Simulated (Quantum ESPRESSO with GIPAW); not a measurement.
# Reading a static ²⁹Si powder pattern: C₄H₈Br₄Si

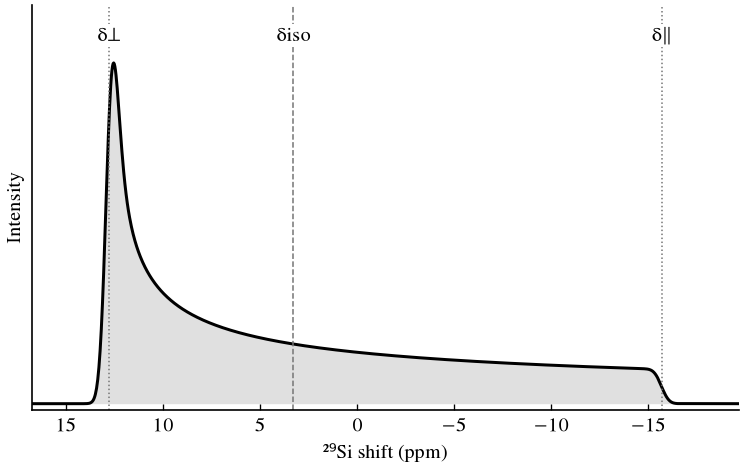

C₄H₈Br₄Si in the tetragonal space group P4̄2₁c. Shieldings were computed by the GIPAW method with PBEsol in Quantum ESPRESSO, after the atoms had been relaxed in the given cell. Shifts (zero: tetramethylsilane) follow from the shieldings by a line fitted to 6 measured values of other solids, which scatter about it by 4.8 ppm. The plot shows what the Si site would give in a powder that doesn't spin, from the shielding tensor alone; couplings to other nuclei are left out, and 0.71 ppm of broadening is added. The tensor is scaled by the slope of the line, as the shift is.

Each Si atom has four C at 1.88 Å. Two of the three principal shifts coincide, so the pattern has one high edge at δ⊥ = 12.8 ppm, where the field lies across the unique axis, and runs out at δ∥ = −15.7 ppm, where it lies along it. Far more crystallites have the axis across the field than along it, which is why the edge at δ⊥ is the high one. The span is 28.5 ppm and the skew 1.00. Fast spinning at the magic angle would gather all this into one line at the mean, 3.3 ppm.

Measured cost of this study's runs, whether or not they are used above (PBEsol, SiH8C4Br4, 34 atoms, k-mesh 2×2×3, cutoff 65 Ry), all on 4 MPI ranks of Arm Neoverse V1, shared host:

| program | run | wall time |
| --- | --- | --- |
| Quantum ESPRESSO's pw.x | SCF | 6.5 min |
| Quantum ESPRESSO's gipaw.x | NMR shieldings | 1.5 h |

Each time is that of one step. Some steps read the files of earlier runs, which need not all be listed here.

[This study's Quantum ESPRESSO runs used a patched development version (8.0dev).]
